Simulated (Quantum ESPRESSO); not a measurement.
# Wannier-interpolated electron–phonon scattering in Zn (P6_3/mmc), part 4 of 5

Wanted: λ, Tc and ρ(T) of Zn (P6_3/mmc) from Quantum ESPRESSO and EPW.

Quantum ESPRESSO 7.5; DFT PBE, scalar-relativistic, plane waves, PseudoDojo 0.4.1 norm-conserving pseudopotentials.

So far, coupling constant λ: step 8 (coupling and Tc: fine k 16×16×8, q 8×8×4, width 0.15 eV, window 0.61 eV) 1.18; step 12 (coupling and Tc: fine k 26×26×12, q 13×13×6, width 0.1 eV, window 0.41 eV) 0.798. Also resistivity at 300 K (μΩ cm): step 9 (resistivity: fine k 20×20×8, q 10×10×4, adaptive width …) 6.59; step 11 (fine q mesh 13×13×6, fine mesh 26×26×12) 9.23.

### 13. Resistivity: fine k 32×32×14, q 16×16×7, adaptive width, window 0.32 eV

At these temperatures only states within a few k_B T of the Fermi level carry current, so the mesh must be dense; it is refined.

bte-3.in reads:

```
--
 &inputepw
    prefix='x',
    outdir='./tmp',
    dvscf_dir='./save',
    elph=.true.,
    etf_mem=1,
    nbndsub=18,
    bands_skipped='exclude_bands = 1-8',
    use_ws=.true.,
    vme='wannier',
    asr_typ='crystal',
    nk1=9,
    nk2=9,
    nk3=6,
    nq1=3,
    nq2=3,
    nq3=2,
    amass(1)=65.38,
    epwwrite=.false.,
    epwread=.true.,
    wannierize=.false.,
    nkf1=32,
    nkf2=32,
    nkf3=14,
    nqf1=16,
    nqf2=16,
    nqf3=7,
    mp_mesh_k=.true.,
    scattering=.true.,
    iterative_bte=.true.,
    epmatkqread=.false.,
    assume_metal=.true.,
    int_mob=.false.,
    carrier=.false.,
    ngaussw=-99,
    mob_maxiter=200,
    broyden_beta=0.7,
    fsthick=0.32,
    degaussw=0.0,
    nstemp=6,
    temps=150 200 273 300 400 500,
    restart=.false.,
    selecqread=.false.,
 /
```

Command:

```
$ OMP_NUM_THREADS=1 mpirun -n 8 epw.x -nk 8 -in bte-3.in > bte-3.out
```

Output:

```text
[the first part of the log is left out]
     =============================================================================================
     Start solving iterative Boltzmann Transport Equation
     =============================================================================================
     Iteration number:         1
     =============================================================================================
       Temp     Fermi        DOS        Population SR                 Conductivity
        [K]      [eV]    [states/Ry] [carriers per cell]               [Ohm.cm]^-1
     =============================================================================================
      150.000  14.4691   0.12612E+02  -0.96034E-14    0.387942E+06    0.863023E-02    0.000000E+00
                                      -0.71054E-14    0.863023E-02    0.387942E+06    0.000000E+00
                                       0.00000E+00    0.000000E+00    0.000000E+00    0.306948E+06
      200.000  14.4705   0.16124E+02   0.91593E-15    0.270704E+06    0.602213E-02    0.000000E+00
                                       0.00000E+00    0.602213E-02    0.270704E+06    0.000000E+00
                                       0.00000E+00    0.000000E+00    0.000000E+00    0.193197E+06
      273.000  14.4726   0.72910E+01  -0.69389E-15    0.181182E+06    0.403060E-02    0.000000E+00
                                       0.17764E-14    0.403060E-02    0.181182E+06    0.000000E+00
                                       0.00000E+00    0.000000E+00    0.000000E+00    0.119682E+06
      300.000  14.4733   0.47696E+01  -0.37748E-14    0.160352E+06    0.356721E-02    0.000000E+00
                                       0.26645E-14    0.356721E-02    0.160352E+06    0.000000E+00
                                       0.00000E+00    0.000000E+00    0.000000E+00    0.104404E+06
      400.000  14.4759   0.14747E+01   0.80491E-15    0.110925E+06    0.246765E-02    0.000000E+00
                                      -0.44409E-15    0.246765E-02    0.110925E+06    0.000000E+00
                                       0.00000E+00    0.000000E+00    0.000000E+00    0.707520E+05
      500.000  14.4782   0.35541E+01  -0.16098E-14    0.838452E+05    0.186523E-02    0.000000E+00
                                      -0.24980E-15    0.186523E-02    0.838452E+05    0.000000E+00
                                       0.00000E+00    0.000000E+00    0.000000E+00    0.536031E+05
                                                      0.387942E+06    Max error
     [...]
     Iteration number:        40
     =============================================================================================
       Temp     Fermi        DOS        Population SR                 Conductivity
        [K]      [eV]    [states/Ry] [carriers per cell]               [Ohm.cm]^-1
     =============================================================================================
      150.000  14.4691   0.12612E+02   0.45519E-14    0.410408E+06    0.913000E-02    0.000000E+00
                                       0.17764E-14    0.913000E-02    0.410408E+06    0.000000E+00
                                       0.00000E+00    0.000000E+00    0.000000E+00    0.315973E+06
      200.000  14.4705   0.16124E+02  -0.14988E-14    0.286732E+06    0.637868E-02    0.000000E+00
                                      -0.11102E-15    0.637868E-02    0.286732E+06    0.000000E+00
                                       0.00000E+00    0.000000E+00    0.000000E+00    0.198967E+06
      273.000  14.4726   0.72910E+01  -0.42188E-14    0.192557E+06    0.428366E-02    0.000000E+00
                                       0.00000E+00    0.428366E-02    0.192557E+06    0.000000E+00
                                       0.00000E+00    0.000000E+00    0.000000E+00    0.123424E+06
      300.000  14.4733   0.47696E+01   0.66613E-15    0.170507E+06    0.379313E-02    0.000000E+00
                                       0.00000E+00    0.379313E-02    0.170507E+06    0.000000E+00
                                       0.00000E+00    0.000000E+00    0.000000E+00    0.107731E+06
      400.000  14.4759   0.14747E+01  -0.15543E-14    0.118121E+06    0.262773E-02    0.000000E+00
                                      -0.44409E-15    0.262773E-02    0.118121E+06    0.000000E+00
                                       0.00000E+00    0.000000E+00    0.000000E+00    0.731356E+05
      500.000  14.4782   0.35541E+01   0.27757E-15    0.893666E+05    0.198806E-02    0.000000E+00
                                      -0.44409E-15    0.198806E-02    0.893666E+05    0.000000E+00
                                       0.00000E+00    0.000000E+00    0.000000E+00    0.554732E+05
                                                      0.882093E-06    Max error
```

The job ended after 5 min (8 MPI ranks of Arm Neoverse V2, shared host; 40 min of CPU time).

This step gave:

| Property | Result |
| --- | --- |
| iterations | 40 |
| resistivity at 300 K | 7.004 μΩ cm |

Resistivity, by row:

```
T (K)  rho_xx (μΩ cm)  rho_yy  rho_zz  relaxation-time approximation, mean of the axes (μΩ cm)
  150           2.437   2.437   3.165                                                    3.006
  200           3.488   3.488   5.026                                                    4.448
  273           5.193   5.193   8.102                                                     6.82
  300           5.865   5.865   9.282                                                     7.74
  400           8.466   8.466   13.67                                                    11.24
  500           11.19   11.19   18.03                                                    14.83
```

ρ(300 K) = 7.00 μΩ cm, mean of the axes, against 9.23 before (-24 %); the relaxation-time start gave 7.74. The largest adaptive width printed is 0.73 eV, against a window of 0.32 eV outside which no state is counted.

### 14. Coupling and Tc: fine k 26×26×12, q 13×13×6, width 0.05 eV, window 0.3 eV

The sum is repeated with other delta width and window to test it.

a2f-3.in reads:

```
--
 &inputepw
    prefix='x',
    outdir='./tmp',
    dvscf_dir='./save',
    elph=.true.,
    etf_mem=1,
    nbndsub=18,
    bands_skipped='exclude_bands = 1-8',
    use_ws=.true.,
    vme='wannier',
    asr_typ='crystal',
    nk1=9,
    nk2=9,
    nk3=6,
    nq1=3,
    nq2=3,
    nq3=2,
    amass(1)=65.38,
    epwwrite=.false.,
    epwread=.true.,
    wannierize=.false.,
    nkf1=26,
    nkf2=26,
    nkf3=12,
    nqf1=13,
    nqf2=13,
    nqf3=6,
    mp_mesh_k=.true.,
    ephwrite=.true.,
    eliashberg=.true.,
    liso=.true.,
    limag=.true.,
    tc_linear=.true.,
    tc_linear_solver='lapack',
    fsthick=0.3,
    degaussw=0.05,
    degaussq=0.5,
    nqstep=500,
    muc=0.13,
    wscut=0.3,
    nsiter=500,
    nstemp=7,
    temps=0.5 1.0 2.0 4.0 8.0 16.0 32.0,
 /
```

Command:

```
$ OMP_NUM_THREADS=1 mpirun -n 8 epw.x -nk 8 -in a2f-3.in > a2f-3.out
```

Output:

```text
[the first part of the log is left out]
            Electron smearing (eV) =    0.500000000000000D-01
                 Fermi window (eV) =    0.300000000000000D+00
     Finish writing .ephmat files
     ===================================================================
     Memory usage:  VmHWM =       126Mb
                   VmPeak =       603Mb
     ===================================================================
     Finish writing dos file x.dos
     Finish writing phdos files x.phdos and x.phdos_proj
     ===================================================================
     Solve isotropic Eliashberg equations
     ===================================================================
     Finish reading freq file
                  Fermi level (eV) =     1.4446223270E+01
     DOS(states/spin/eV/Unit Cell) =     3.2845898421E-01
            Electron smearing (eV) =     5.0000000000E-02
                 Fermi window (eV) =     3.0000000000E-01
     Nr irreducible k-points within the Fermi shell =        56 out of       490
           2 bands within the Fermi window
     Finish reading egnv file
     Max nr of q-points =       204
     Finish reading ikmap files
     Start reading .ephmat files
     Finish reading .ephmat files
     a2f file is not found to estimate initial gap: calculating a2f files
     Finish reading a2f file
     Electron-phonon coupling strength =    0.7291352
     Estimated Tc using McMillan expression =   2.4127 K for muc =   0.1300
     Estimated Tc using Allen-Dynes modified McMillan expression =   2.5091 K
     Estimated Tc using SISSO machine learning model =   2.3655 K
     Estimated w_log =   6.9558 meV
     Estimated BCS superconducting gap using McMillan Tc =   0.3659 meV
     WARNING WARNING WARNING
     The code may crash since tempsmax =   32.000 K is larger than McMillan Tc =     2.413 K
     Start: Solving (isotropic) linearized Eliashberg equation with solver = lapack
     For the first Temp.    0.50  K
       Total number of frequency points nsiw(     1) =   1108
       Cutoff frequency wscut =     0.3001
     Superconducting transition temp. Tc is the one which has Max. eigenvalue close to 1
      -----------------------------------------------------------------
             Temp.       Max.         nsiw     wscut    Nr. of iters
             (K)       eigenvalue    (itemp)   (eV)      to Converge
      -----------------------------------------------------------------
             0.50      2.0300827     1108      0.3001        1
             1.00      1.6306741      554      0.3002        1
             2.00      1.2378528      277      0.3005        1
             4.00      0.8558555      139      0.3021        1
             8.00      0.4992830       69      0.3010        1
            16.00      0.2253827       35      0.3075        1
            32.00      0.0759402       17      0.3032        1
      -----------------------------------------------------------------
     Finish: Solving (isotropic) linearized Eliashberg equation
```

Wall time 3.1 min (8 MPI ranks); 25 min of CPU time.

Numbers from this step:

| Property | Result |
| --- | --- |
| coupling constant λ | 0.7291 |
| log mean phonon energy ħω_log | 6.956 meV |
| density of states at the Fermi level | 0.3285 states/eV a spin and cell |

The a2F has structure finer than the step of the table below, so its rows give means over 2 meV, whole bins alone (the curve runs from 0.064 to 31.7 meV). Peaks (meV: height): 4.1: 0.403, 11.0: 0.128, 13.6: 0.160, 18.2: 0.132, 20.4: 0.185, 26.1: 0.236.

A2F against phonon energy; means over each step:

| phonon energy (meV) | a2F |
| --- | --- |
| 2 | 0.0144 |
| 4 | 0.281 |
| 6 | 0.238 |
| 8 | 0.158 |
| 10 | 0.0759 |
| 12 | 0.0641 |
| 14 | 0.0976 |
| 16 | 0.0363 |
| 18 | 0.0885 |
| 20 | 0.124 |
| 22 | 0.0668 |
| 24 | 0.0631 |
| 26 | 0.190 |
| 28 | 0.0877 |
| 30 | 0.00247 |

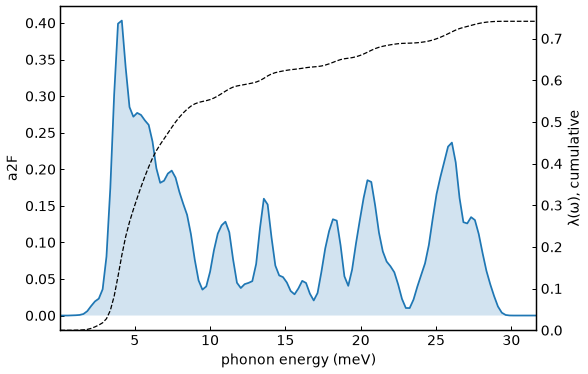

A2F against phonon energy. The dashed line is the running λ.

λ = 0.729 and ħω_log = 6.96 meV, against 0.798 and 6.61 with fine k 26×26×12, q 13×13×6, width 0.1 eV (-9 % in λ). The eigenvalue passes 1 near 3.1 K.

### 15. Coupling and Tc: fine k 32×32×14, q 16×16×7, width 0.1 eV, window 0.41 eV

The sum is repeated with other meshes, delta width and window to test it.

a2f-4.in, as its differences from a2f-3.in of step 14:

```diff
@@ -22,8 +22,8 @@
     wannierize=.false.,
-    nkf1=26,
-    nkf2=26,
-    nkf3=12,
-    nqf1=13,
-    nqf2=13,
-    nqf3=6,
+    nkf1=32,
+    nkf2=32,
+    nkf3=14,
+    nqf1=16,
+    nqf2=16,
+    nqf3=7,
     mp_mesh_k=.true.,
@@ -35,4 +35,4 @@
     tc_linear_solver='lapack',
-    fsthick=0.3,
-    degaussw=0.05,
+    fsthick=0.41,
+    degaussw=0.1,
     degaussq=0.5,
```

Command:

```
$ OMP_NUM_THREADS=1 mpirun -n 8 epw.x -nk 8 -in a2f-4.in > a2f-4.out
```

Output:

```text
[the first part of the log is left out]
            Electron smearing (eV) =    0.100000000000000D+00
                 Fermi window (eV) =    0.410000000000000D+00
     Finish writing .ephmat files
     ===================================================================
     Memory usage:  VmHWM =       128Mb
                   VmPeak =       604Mb
     ===================================================================
     Finish writing dos file x.dos
     Finish writing phdos files x.phdos and x.phdos_proj
     ===================================================================
     Solve isotropic Eliashberg equations
     ===================================================================
     Finish reading freq file
                  Fermi level (eV) =     1.4473022358E+01
     DOS(states/spin/eV/Unit Cell) =     3.1304102462E-01
            Electron smearing (eV) =     1.0000000000E-01
                 Fermi window (eV) =     4.1000000000E-01
     Nr irreducible k-points within the Fermi shell =       138 out of       816
           2 bands within the Fermi window
     Finish reading egnv file
     Max nr of q-points =       366
     Finish reading ikmap files
     Start reading .ephmat files
     Finish reading .ephmat files
     a2f file is not found to estimate initial gap: calculating a2f files
     Finish reading a2f file
     Electron-phonon coupling strength =    1.0095721
     Estimated Tc using McMillan expression =   4.5923 K for muc =   0.1300
     Estimated Tc using Allen-Dynes modified McMillan expression =   4.9032 K
     Estimated Tc using SISSO machine learning model =   4.9897 K
     Estimated w_log =   6.5120 meV
     Estimated BCS superconducting gap using McMillan Tc =   0.6965 meV
     WARNING WARNING WARNING
     The code may crash since tempsmax =   32.000 K is larger than McMillan Tc =     4.592 K
     Start: Solving (isotropic) linearized Eliashberg equation with solver = lapack
     For the first Temp.    0.50  K
       Total number of frequency points nsiw(     1) =   1108
       Cutoff frequency wscut =     0.3001
     Superconducting transition temp. Tc is the one which has Max. eigenvalue close to 1
      -----------------------------------------------------------------
             Temp.       Max.         nsiw     wscut    Nr. of iters
             (K)       eigenvalue    (itemp)   (eV)      to Converge
      -----------------------------------------------------------------
             0.50      2.9868398     1108      0.3001        1
             1.00      2.3986579      554      0.3002        1
             2.00      1.8192771      277      0.3005        1
             4.00      1.2541823      139      0.3021        1
             8.00      0.7242689       69      0.3010        1
            16.00      0.3163205       35      0.3075        1
            32.00      0.1009882       17      0.3032        1
      -----------------------------------------------------------------
     Finish: Solving (isotropic) linearized Eliashberg equation
```

Wall time 5.5 min (8 MPI ranks).

This step gave:

| Item | Value |
| --- | --- |
| coupling constant λ | 1.010 |
| log mean phonon energy ħω_log | 6.512 meV |
| density of states at the Fermi level | 0.3130 states/eV a spin and cell |
| Fermi level on the fine mesh | 14.47 eV |

The a2F has structure finer than the step of the table below, so its rows give means over 2 meV, whole bins alone (the curve runs from 0.064 to 31.9 meV). Peaks (meV: height): 4.4: 0.552, 19.3: 0.143, 21.1: 0.178, 25.7: 0.281.

A2F against phonon energy; means over each step:

```
phonon energy (meV)      a2F
                  2   0.0251
                  4    0.424
                  6    0.350
                  8    0.180
                 10    0.113
                 12   0.0998
                 14   0.0524
                 16   0.0767
                 18   0.0877
                 20    0.102
                 22    0.106
                 24    0.116
                 26    0.225
                 28   0.0897
                 30  0.00255
```

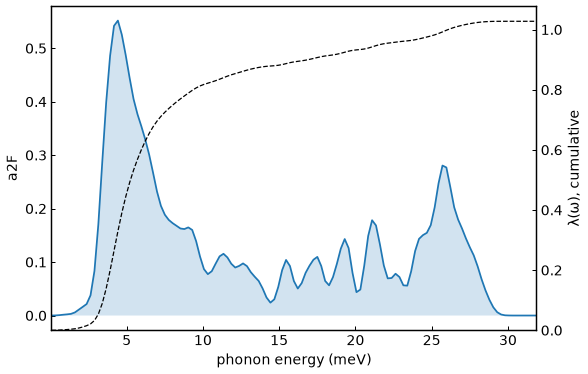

A2F, plotted against phonon energy. The dashed line is the running λ.

Tc lies where the eigenvalue is 1; mu* = 0.13. Eigenvalue against temperature:

```csv
T (K),largest eigenvalue of the linearised gap equation
0.5,2.987
1,2.399
2,1.819
4,1.254
8,0.7243
16,0.3163
32,0.101
```

λ = 1.01 and ħω_log = 6.51 meV, against 0.729 and 6.96 with fine k 26×26×12, q 13×13×6, width 0.05 eV (+38 % in λ). The eigenvalue passes 1 near 5.6 K.

[end of part 4 of 5]

[The logs of pw.x and epw.x are selected lines.]

[Logs are printed without paths, hosts, clocks, repeated set-up lines and the standing remarks that a program may print on its own settings, such as how far it seeks lower states.]

[Hosts, paths, dates, database ids (printed as entryN), source tags and the programs' standing remarks are cut or masked in the printed files.]
